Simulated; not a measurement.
**SiO2: deformation potentials from strained cells**

What does a small strain do to the gap and valleys of SiO2? The cell was relaxed beforehand at this level; its volume lies 1.9 % over that of the starting entry.

Main program and level: unnamed code; DFT PBEsol, scalar-relativistic, plane waves, PAW; PAW set soft_1.

## Step 1: The starting structure

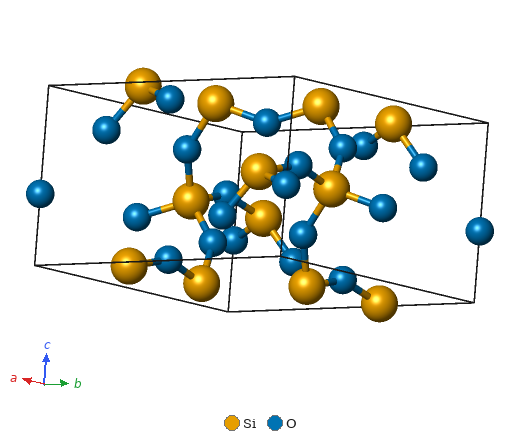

The starting structure, seen from a free direction (silicon orange, oxygen blue). This picture shows the conventional cell, with its axes. Bonds to atoms that aren't drawn are left out. Some periodic images of atoms are drawn too.

## Step 2: Tighter thresholds

The runs that follow take small differences, which need a base closer to rest than an ordinary relaxation gives.

input.yaml

```yaml
crystal:
  lattice:
    - [8.3321335288, 0.0, 0.0]
    - [0.0, 4.415977263, 2.5036501579]
    - [0.0, -4.415977263, 2.5036501579]
  atoms:
    - { symbol: Si, position: [0.9373437656, 0.6691778104, 0.3398751166] }
    - { symbol: Si, position: [0.4373437656, 0.3398751166, 0.6691778104] }
    - { symbol: Si, position: [0.5626562344, 0.6691778104, 0.3398751166] }
    - { symbol: Si, position: [0.0626562344, 0.3398751166, 0.6691778104] }
    - { symbol: O, position: [0.0, 0.6023417293, 0.6023417293] }
    - { symbol: O, position: [0.5417398466, 0.0313601837, 0.4638050966] }
    - { symbol: O, position: [0.25, 0.2628464544, 0.5780386624] }
    - { symbol: O, position: [0.4582601534, 0.4638050966, 0.0313601837] }
    - { symbol: O, position: [0.75, 0.5780386624, 0.2628464544] }
    - { symbol: O, position: [0.0417398466, 0.4638050966, 0.0313601837] }
    - { symbol: O, position: [0.5, 0.6023417293, 0.6023417293] }
    - { symbol: O, position: [0.9582601534, 0.0313601837, 0.4638050966] }
kpoints:
  mp_grid: { grid: [4, 6, 6] }
hamiltonian:
  xc: pbesol
  pseudopotentials: { kind: paw, paw: { folder: soft_1 }, xc_functional: pbe }
scf:
  occupations: { method: fixed }
output:
  forces: true
  stress: true
  eigenvalues: true
  write_density: true
  write_potential: true
  elf: true
  volumetric_format: npy
basis:
  ecutwfc: 600.0
relax:
  adjacent_minimum: "off"
  f_tol: 0.001
  max_steps: 60
  cell: { stress_tol: 0.01 }
```

Launch:

```sh
> dft run input.yaml --threads 8 --pin off --max-ram 16384MiB --backend cpu --events-out ev --progress --plain --runs-dir out
```

Numbers of over 12 decimals in the logs are rounded to 6 here.

The log of the run:

```text
Engine: dft, aarch64-unknown-linux-gnu
Pseudopotentials: kind: paw
Pseudopotential: Si, paw, valence charge 4, recommended cutoff 420 eV (normal), soft_1/Si.paw
Pseudopotential: O, paw, valence charge 6, recommended cutoff 420 eV (normal), soft_1/O.paw
Functional definition: PBEsol
  exchange = pbesol_x
  correlation = pbesol_c
Crystal: 12 atoms, lattice volume = 184.241 Å³
[...]
- { symbol: O, position: [0, 0.602349, 0.602349] }
    - { symbol: O, position: [0.541742, 0.031363, 0.463798] }
    - { symbol: O, position: [0.25, 0.262845, 0.578051] }
    - { symbol: O, position: [0.458258, 0.463798, 0.031363] }
    - { symbol: O, position: [0.750000, 0.578051, 0.262845] }
    - { symbol: O, position: [0.041742, 0.463798, 0.031363] }
    - { symbol: O, position: [0.5, 0.602349, 0.602349] }
    - { symbol: O, position: [0.958258, 0.031363, 0.463798] }
[key lines of the parts left out:]
SCF converged after 5 iterations
Free energy (F): -6986.562009 eV
Fermi energy:    0.600721 eV
P = ⅓ Tr σ = 0.0000 GPa (0.000 kbar)
```

The job ended after 28 s (8 threads of Arm Neoverse V2, shared host; peak memory 1.1 GiB; 3.7 min of CPU time).

Little changed from the start: no atom moved by 0.005 Å and no cell edge by 0.1 %.

Numbers from this step:

- free energy: -6986.5620 eV
- pressure: 2.18e-5 GPa
- energy per atom: -582.2135 eV
- volume per atom: 15.35 Å³/atom
- VBM k: 0, 0, 0
- CBM k: 0, 0, 0
- gap on the ground-state mesh: 5.700 eV
- direct gap on the ground-state mesh: 5.700 eV

## Step 3: Effective masses

The curvature is taken from levels at small steps around each extremum, in 13 directions and at two step lengths.

input.yaml

```yaml
crystal:
  lattice:
    - [8.3321150503, 0.0, 0.0]
    - [0.0, 4.4158591346, 2.503704729]
    - [0.0, -4.4158591346, 2.503704729]
  atoms:
    - { symbol: Si, position: [0.9373488857, 0.6691765983, 0.3398684996] }
    - { symbol: Si, position: [0.4373488857, 0.3398684996, 0.6691765983] }
    - { symbol: Si, position: [0.5626511143, 0.6691765983, 0.3398684996] }
    - { symbol: Si, position: [0.0626511143, 0.3398684996, 0.6691765983] }
    - { symbol: O, position: [0.0, 0.6023488593, 0.6023488593] }
    - { symbol: O, position: [0.5417418945, 0.0313626782, 0.4637983089] }
    - { symbol: O, position: [0.25, 0.2628445502, 0.5780505512] }
    - { symbol: O, position: [0.4582581055, 0.4637983089, 0.0313626782] }
    - { symbol: O, position: [0.75, 0.5780505512, 0.2628445502] }
    - { symbol: O, position: [0.0417418945, 0.4637983089, 0.0313626782] }
    - { symbol: O, position: [0.5, 0.6023488593, 0.6023488593] }
    - { symbol: O, position: [0.9582581055, 0.0313626782, 0.4637983089] }
kpoints:
  mp_grid: { grid: [4, 6, 6] }
hamiltonian:
  xc: pbesol
  pseudopotentials: { kind: paw, paw: { folder: soft_1 }, xc_functional: pbe }
scf:
  occupations: { method: gaussian, width: 0.01 }
  n_extra_bands: 18
output:
  eigenvalues: true
  eigenstates:
    kpoints:
      - [0.0, 0.0, 0.0]
      - [0.010608778, 0.0, 0.0]
      - [0.0, 0.005622446, -0.005622446]
      - [0.0, 0.003187816, 0.003187816]
      - [0.007501539, 0.00397567, -0.00397567]
      - [0.007501539, -0.00397567, 0.00397567]
      - [0.007501539, 0.002254126, 0.002254126]
      - [0.007501539, -0.002254126, -0.002254126]
      [... 98 more points cut here ...]
basis:
  ecutwfc: 600.0
checkpoint:
  read: start.run
  write: ck
  compress: false
  write_wavefunctions: false
  write_every: 100000
```

The log of the run:

```text
Warning: checkpoint.read: basis.xc_grid differs: saved 2, current 1 (points along each axis for each point of the dense box; where the key is left out runs that use forces, runs that use the stress, dielectric runs by a finite field, finite-displacement phonons, runs of phonons.displacement_patterns under a GGA or a meta-GGA, phonons by method: dfpt, dielectric runs by the response, runs on support functions, runs on [...]
[...]
--- Band table (eV; the first three rows and the last of 39) ---
  k-point 0: bands = [... 28 lower, -0.0827, 0.2655, 0.4960, 0.6008, 6.3004, 8.5131, 9.2927, 9.5149, ... 14 higher]
  k-point 1: bands = [... 28 lower, -0.0813, 0.2609, 0.4099, 0.5636, 6.6749, 8.8151, 9.3971, 9.5888, ... 14 higher]
  k-point 2: bands = [... 28 lower, -0.1021, 0.1898, 0.2008, 0.4894, 7.5929, 9.4657, 9.5809, 9.7451, ... 14 higher]
  k-point 38: bands = [... 28 lower, 0.0532, 0.0532, 0.3110, 0.3110, 8.8589, 8.8589, 9.3765, 9.3765, ... 14 higher]
[key lines of the parts left out:]
SCF converged after 3 iterations
Free energy (F): -6986.562287 eV
Fermi energy:    3.450592 eV
```

Run time: 31 s. Hardware: 8 threads; peak memory 1.4 GiB.

This step gave:

```
free energy                     : -6986.5623 eV
gap                             : 5.700 eV
least direct gap at the extrema : 5.700 eV
```

Principal masses from central differences at 0.008 and 0.03 1/Å; none where several bands meet, where no mass tensor could be fitted or where the gap at the point is too small for a parabola. Band extrema:

```csv
band,point,k1,k2,k3,valleys in the zone,degeneracy,E - E_VBM (eV),direct gap there (eV),m1 (m_e),m2 (m_e),m3 (m_e),DOS mass of one valley (m_e),conductivity mass (m_e),non-parabolicity (1/eV)
conduction,Γ,0,0,0,1,1,5.7,5.7,0.548,0.551,0.556,0.552,0.552,-
valence,Γ,0,0,0,1,1,0,5.7,2.76,5.4,6.9,4.69,4.34,-
```

The refined gap is 5.700 eV, within a few meV of the value on the ground-state mesh.

## Step 4: Strained cell: uniform, +0.5 %

Uniform scaling of the cell gives the volume potentials and the stiffness against it.

The cell differs from the one that the last finished run ended in (a 8.332 → 8.374 Å, b 5.076 → 5.102 Å, c 5.076 → 5.102 Å).

input.yaml

```yaml
crystal:
  lattice:
    - [8.3737756255, 0.0, 0.0]
    - [0.0, 4.4379384303, 2.5162232527]
    - [0.0, -4.4379384303, 2.5162232527]
  atoms:
    - { symbol: Si, position: [0.9373488857, 0.6691765983, 0.3398684996] }
    - { symbol: Si, position: [0.4373488857, 0.3398684996, 0.6691765983] }
    - { symbol: Si, position: [0.5626511143, 0.6691765983, 0.3398684996] }
    - { symbol: Si, position: [0.0626511143, 0.3398684996, 0.6691765983] }
    - { symbol: O, position: [0.0, 0.6023488593, 0.6023488593] }
    - { symbol: O, position: [0.5417418945, 0.0313626782, 0.4637983089] }
    - { symbol: O, position: [0.25, 0.2628445502, 0.5780505512] }
    - { symbol: O, position: [0.4582581055, 0.4637983089, 0.0313626782] }
    - { symbol: O, position: [0.75, 0.5780505512, 0.2628445502] }
    - { symbol: O, position: [0.0417418945, 0.4637983089, 0.0313626782] }
    - { symbol: O, position: [0.5, 0.6023488593, 0.6023488593] }
    - { symbol: O, position: [0.9582581055, 0.0313626782, 0.4637983089] }
kpoints:
  mp_grid: { grid: [2, 4, 4] }
hamiltonian:
  xc: pbesol
  pseudopotentials: { kind: paw, paw: { folder: soft_1 }, xc_functional: pbe }
scf:
  occupations: { method: gaussian, width: 0.01 }
  n_extra_bands: 11
output:
  forces: true
  stress: true
  eigenvalues: true
  eigenstates: { kpoints: [[0.0, 0.0, 0.0], [0.0, 0.0, 0.0]] }
  write_potential: true
  volumetric_format: npy
basis:
  ecutwfc: 600.0
relax:
  adjacent_minimum: "off"
  f_tol: 0.002
  max_steps: 30
```

The log of the run:

```text
[...]
- { symbol: O, position: [1.9331471255597154e-19, 0.596295, 0.596295] }
    - { symbol: O, position: [0.539024, 0.029665, 0.465908] }
    - { symbol: O, position: [0.250000, 0.267644, 0.584532] }
    - { symbol: O, position: [0.460976, 0.465908, 0.029665] }
    - { symbol: O, position: [0.750000, 0.584532, 0.267644] }
    - { symbol: O, position: [0.039024, 0.465908, 0.029665] }
    - { symbol: O, position: [0.500000, 0.596295, 0.596295] }
    - { symbol: O, position: [0.960976, 0.029665, 0.465908] }
[key lines of the parts left out:]
SCF converged after 6 iterations
Free energy (F): -6986.558784 eV
Fermi energy:    3.343336 eV
P = ⅓ Tr σ = -0.3655 GPa (-3.655 kbar)
```

Run time: 15 s. Hardware: 8 threads; peak memory 0.88 GiB; 1.9 min of CPU time.

Step by step:

```csv
step,energy less that of the first step (eV),largest force component (eV/Å)
1,0.0000,0.1588
2,-0.0049,0.1341
3,-0.0143,0.2483
4,-0.0169,0.0032
5,-0.0169,0.0029
6,-0.0169,0.0016
```

The run keeps the 4 symmetry operations that it works with, so distortions that break them were not tested.

The atoms that moved most (Å):

```csv
atom,dx,dy,dz,length
O5,0.000,0.000,-0.030,0.030
O11,0.000,0.000,-0.030,0.030
O9,0.000,0.007,0.028,0.029
O7,0.000,-0.007,0.028,0.029
O12,0.023,-0.017,0.001,0.028
O6,-0.023,-0.017,0.001,0.028
O10,-0.023,0.017,0.001,0.028
O8,0.023,0.017,0.001,0.028
```

The relaxed structure:

```cif
data_structure
_symmetry_space_group_name_H-M 'P 1'
_symmetry_Int_Tables_number 1
_cell_length_a 8.3738
_cell_length_b 5.1016
_cell_length_c 5.1016
_cell_angle_alpha 120.895
_cell_angle_beta 90.000
_cell_angle_gamma 90.000
_cell_volume 187.02
loop_
_atom_site_label
_atom_site_type_symbol
_atom_site_fract_x
_atom_site_fract_y
_atom_site_fract_z
_atom_site_occupancy
Si1 Si 0.93731 0.66928 0.33977 1
Si2 Si 0.43731 0.33977 0.66928 1
Si3 Si 0.56269 0.66928 0.33977 1
Si4 Si 0.06269 0.33977 0.66928 1
O5 O 0.00000 0.59630 0.59630 1
O6 O 0.53902 0.02966 0.46591 1
O7 O 0.25000 0.26764 0.58453 1
O8 O 0.46098 0.46591 0.02966 1
O9 O 0.75000 0.58453 0.26764 1
O10 O 0.03902 0.46591 0.02966 1
O11 O 0.50000 0.59630 0.59630 1
O12 O 0.96098 0.02966 0.46591 1
```

A gap read on the k-mesh alone can miss the band edges.

From the run's Fermi level; bands 1 to 32 are filled. Levels at the listed points:

```csv
k1,k2,k3,band 30 (eV),band 31 (eV),band 32 (eV),band 33 (eV),band 34 (eV),band 35 (eV)
0,0,0,-3.139,-2.923,-2.832,2.832,5.027,5.797
0,0,0,-3.139,-2.923,-2.832,2.832,5.027,5.797
```

The pressure is -0.37 GPa.

## Step 5: Strained cell: uniform, -0.5 %

The opposite sign, so that central differences cancel the even orders.

The cell differs from the one that the last finished run ended in (a 8.374 → 8.290 Å, b 5.102 → 5.051 Å, c 5.102 → 5.051 Å).

Changes to input.yaml since step 4:

```diff
@@ -2,5 +2,5 @@
   lattice:
-    - [8.3737756255, 0.0, 0.0]
-    - [0.0, 4.4379384303, 2.5162232527]
-    - [0.0, -4.4379384303, 2.5162232527]
+    - [8.290454475, 0.0, 0.0]
+    - [0.0, 4.3937798389, 2.4911862054]
+    - [0.0, -4.3937798389, 2.4911862054]
   atoms:
```

The log of the run:

```text
[...]
Crystal: 12 atoms, lattice volume = 181.490 Å³
Basis set: ecut = 600 eV, 6053 PW (Γ), exchange–correlation on 144×90×90 points (8 copies of the dense FFT grid, shifted against one another)
Bands: 43, of which v1, the nominal top of the filled ones, is band 32 counted from 1 (31 counted from 0)
Symmetry: 4 space group operations
[...]
- { symbol: O, position: [0.0, 0.608290, 0.608290] }
    - { symbol: O, position: [0.544209, 0.032894, 0.461483] }
    - { symbol: O, position: [0.25, 0.258565, 0.571949] }
    - { symbol: O, position: [0.455791, 0.461483, 0.032894] }
    - { symbol: O, position: [0.75, 0.571949, 0.258565] }
    - { symbol: O, position: [0.044209, 0.461483, 0.032894] }
    - { symbol: O, position: [0.5, 0.608290, 0.608290] }
    - { symbol: O, position: [0.955791, 0.032894, 0.461483] }
[key lines of the parts left out:]
SCF converged after 5 iterations
Free energy (F): -6986.558746 eV
Fermi energy:    3.560580 eV
P = ⅓ Tr σ = 0.3779 GPa (3.779 kbar)
```

The job ended after 13 s (8 threads; peak memory 0.89 GiB).

The steps of the relaxation:

```csv
step,energy less that of the first step (eV),largest force component (eV/Å)
1,0.0000,0.1680
2,-0.0050,0.1446
3,-0.0132,0.3058
4,-0.0175,0.0013
5,-0.0175,0.0015
```

Forces are held to the 4 operations that the run works with; a distortion that breaks them can't arise in this run.

The atoms that moved most (Å):

```csv
atom,dx,dy,dz,length
O5,0.000,0.000,0.030,0.030
O11,0.000,0.000,0.030,0.030
O9,0.000,-0.008,-0.026,0.027
O7,0.000,0.008,-0.026,0.027
O6,0.020,0.017,-0.002,0.027
O12,-0.020,0.017,-0.002,0.027
O8,-0.020,-0.017,-0.002,0.027
O10,0.020,-0.017,-0.002,0.027
```

Final coordinates:

```
Si O
1.0
     8.29045    0.00000    0.00000
     0.00000    4.39378    2.49119
     0.00000   -4.39378    2.49119
Si O
4 8
Direct
  0.93740 0.66908 0.34000
  0.43740 0.34000 0.66908
  0.56260 0.66908 0.34000
  0.06260 0.34000 0.66908
  0.00000 0.60829 0.60829
  0.54421 0.03289 0.46148
  0.25000 0.25857 0.57195
  0.45579 0.46148 0.03289
  0.75000 0.57195 0.25857
  0.04421 0.46148 0.03289
  0.50000 0.60829 0.60829
  0.95579 0.03289 0.46148
```

From the run's Fermi level; bands 1 to 32 are filled. Levels at the listed points:

```csv
k1,k2,k3,band 30 (eV),band 31 (eV),band 32 (eV),band 33 (eV),band 34 (eV),band 35 (eV)
0,0,0,-3.232,-2.987,-2.867,2.867,5.095,5.887
0,0,0,-3.232,-2.987,-2.867,2.867,5.095,5.887
```

The pressure is 0.38 GPa.

## Step 6: Strained cell: along x, +0.5 %

A stretch along x gives the potentials and stresses for that axis.

The cell differs from the one that the last finished run ended in (a 8.290 → 8.374 Å, b 5.051 → 5.076 Å, c 5.051 → 5.076 Å).

Changes to input.yaml since step 5:

```diff
@@ -2,5 +2,5 @@
   lattice:
-    - [8.290454475, 0.0, 0.0]
-    - [0.0, 4.3937798389, 2.4911862054]
-    - [0.0, -4.3937798389, 2.4911862054]
+    - [8.3737756255, 0.0, 0.0]
+    - [0.0, 4.4158591346, 2.503704729]
+    - [0.0, -4.4158591346, 2.503704729]
   atoms:
```

The log of the run:

```text
[...]
Crystal: 12 atoms, lattice volume = 185.161 Å³
Basis set: ecut = 600 eV, 6187 PW (Γ), exchange–correlation on 144×90×90 points (8 copies of the dense FFT grid, shifted against one another)
Bands: 43, of which v1, the nominal top of the filled ones, is band 32 counted from 1 (31 counted from 0)
Symmetry: 4 space group operations
[...]
- { symbol: O, position: [0, 0.602031, 0.602031] }
    - { symbol: O, position: [0.539643, 0.030169, 0.461108] }
    - { symbol: O, position: [0.25, 0.267129, 0.582214] }
    - { symbol: O, position: [0.460357, 0.461108, 0.030169] }
    - { symbol: O, position: [0.75, 0.582214, 0.267129] }
    - { symbol: O, position: [0.039643, 0.461108, 0.030169] }
    - { symbol: O, position: [0.5, 0.602031, 0.602031] }
    - { symbol: O, position: [0.960357, 0.030169, 0.461108] }
[key lines of the parts left out:]
SCF converged after 7 iterations
Free energy (F): -6986.560798 eV
Fermi energy:    3.416730 eV
P = ⅓ Tr σ = -0.1555 GPa (-1.555 kbar)
```

Run time: 13 s. Hardware: 8 threads; peak memory 0.88 GiB; 100 s of CPU time.

Relaxation path:

```csv
step,energy less that of the first step (eV),largest force component (eV/Å)
1,0.0000,0.1693
2,-0.0014,0.1019
3,-0.0031,0.0359
4,-0.0039,0.0081
5,-0.0039,0.0016
```

The run keeps the 4 symmetry operations that it works with, so distortions that break them were not tested.

The atoms that moved most (Å):

```csv
atom,dx,dy,dz,length
O9,0.000,-0.001,0.021,0.021
O7,0.000,0.001,0.021,0.021
O8,0.018,-0.007,-0.010,0.021
O6,-0.018,0.007,-0.010,0.021
O10,-0.018,-0.007,-0.010,0.021
O12,0.018,0.007,-0.010,0.021
```

The relaxed structure:

```
Si O
1.0
     8.37378    0.00000    0.00000
     0.00000    4.41586    2.50370
     0.00000   -4.41586    2.50370
Si O
4 8
Direct
  0.93712 0.66908 0.33994
  0.43712 0.33994 0.66908
  0.56288 0.66908 0.33994
  0.06288 0.33994 0.66908
  0.00000 0.60203 0.60203
  0.53964 0.03017 0.46111
  0.25000 0.26713 0.58221
  0.46036 0.46111 0.03017
  0.75000 0.58221 0.26713
  0.03964 0.46111 0.03017
  0.50000 0.60203 0.60203
  0.96036 0.03017 0.46111
```

From the run's Fermi level; bands 1 to 32 are filled. Levels at the listed points:

```csv
k1,k2,k3,band 30 (eV),band 31 (eV),band 32 (eV),band 33 (eV),band 34 (eV),band 35 (eV)
0,0,0,-3.199,-2.944,-2.841,2.841,5.057,5.811
0,0,0,-3.199,-2.944,-2.841,2.841,5.057,5.811
```

The relaxation ends 0.3 meV an atom lower, with a largest force component of 0.0016 eV/Å.

## Step 7: Strained cell: along x, -0.5 %

The same strain reversed: the difference of the two runs gives the linear term.

The cell differs from the one that the last finished run ended in (a 8.374 → 8.290 Å).

Changes to input.yaml since step 6:

```diff
@@ -2,3 +2,3 @@
   lattice:
-    - [8.3737756255, 0.0, 0.0]
+    - [8.290454475, 0.0, 0.0]
     - [0.0, 4.4158591346, 2.503704729]
```

The log of the run:

```text
[...]
Crystal: 12 atoms, lattice volume = 183.319 Å³
Basis set: ecut = 600 eV, 6123 PW (Γ), exchange–correlation on 144×90×90 points (8 copies of the dense FFT grid, shifted against one another)
Bands: 43, of which v1, the nominal top of the filled ones, is band 32 counted from 1 (31 counted from 0)
Symmetry: 4 space group operations
[...]
- { symbol: O, position: [0, 0.602669, 0.602669] }
    - { symbol: O, position: [0.543718, 0.032442, 0.466304] }
    - { symbol: O, position: [0.25, 0.258804, 0.574205] }
    - { symbol: O, position: [0.456282, 0.466304, 0.032442] }
    - { symbol: O, position: [0.75, 0.574205, 0.258804] }
    - { symbol: O, position: [0.043718, 0.466304, 0.032442] }
    - { symbol: O, position: [0.5, 0.602669, 0.602669] }
    - { symbol: O, position: [0.956282, 0.032442, 0.466304] }
[key lines of the parts left out:]
SCF converged after 2 iterations
Free energy (F): -6986.560761 eV
Fermi energy:    3.484764 eV
P = ⅓ Tr σ = 0.1567 GPa (1.567 kbar)
```

The job ended after 14 s (8 threads; peak memory 0.88 GiB; 1.8 min of CPU time).

The steps of the relaxation:

```csv
step,energy less that of the first step (eV),largest force component (eV/Å)
1,0.0000,0.1790
2,-0.0015,0.1066
3,-0.0032,0.0332
4,-0.0040,0.0087
5,-0.0040,0.0017
6,-0.0040,0.0017
```

The run keeps the 4 symmetry operations that it works with, so distortions that break them were not tested.

The atoms that moved most (Å):

```csv
atom,dx,dy,dz,length
O7,0.000,-0.001,-0.020,0.020
O9,0.000,0.001,-0.020,0.020
O12,-0.016,-0.006,0.009,0.020
O6,0.016,-0.006,0.009,0.020
O10,0.016,0.006,0.009,0.020
O8,-0.016,0.006,0.009,0.020
```

The relaxed structure:

```cif
data_structure
_symmetry_space_group_name_H-M 'P 1'
_symmetry_Int_Tables_number 1
_cell_length_a 8.2905
_cell_length_b 5.0763
_cell_length_c 5.0763
_cell_angle_alpha 120.895
_cell_angle_beta 90.000
_cell_angle_gamma 90.000
_cell_volume 183.32
loop_
_atom_site_label
_atom_site_type_symbol
_atom_site_fract_x
_atom_site_fract_y
_atom_site_fract_z
_atom_site_occupancy
Si1 Si 0.93758 0.66928 0.33980 1
Si2 Si 0.43758 0.33980 0.66928 1
Si3 Si 0.56242 0.66928 0.33980 1
Si4 Si 0.06242 0.33980 0.66928 1
O5 O 0.00000 0.60267 0.60267 1
O6 O 0.54372 0.03244 0.46630 1
O7 O 0.25000 0.25880 0.57421 1
O8 O 0.45628 0.46630 0.03244 1
O9 O 0.75000 0.57421 0.25880 1
O10 O 0.04372 0.46630 0.03244 1
O11 O 0.50000 0.60267 0.60267 1
O12 O 0.95628 0.03244 0.46630 1
```

From the run's Fermi level; bands 1 to 32 are filled. Levels at the listed points:

```csv
k1,k2,k3,band 30 (eV),band 31 (eV),band 32 (eV),band 33 (eV),band 34 (eV),band 35 (eV)
0,0,0,-3.172,-2.962,-2.858,2.858,5.067,5.873
0,0,0,-3.172,-2.962,-2.858,2.858,5.067,5.873
```

The relaxation ends 0.3 meV an atom lower, with a largest force component of 0.0017 eV/Å.

[end of part 1 of 2]

[Launcher and loader lines and one remark on files are left out of these logs.]

[Logs are printed without paths, hosts, clocks, repeated set-up lines and the standing remarks that a program may print on its own settings, such as how far it seeks lower states.]

[Hosts, paths, dates, database ids (printed as entryN), source tags and the programs' standing remarks are cut or masked in the printed files.]
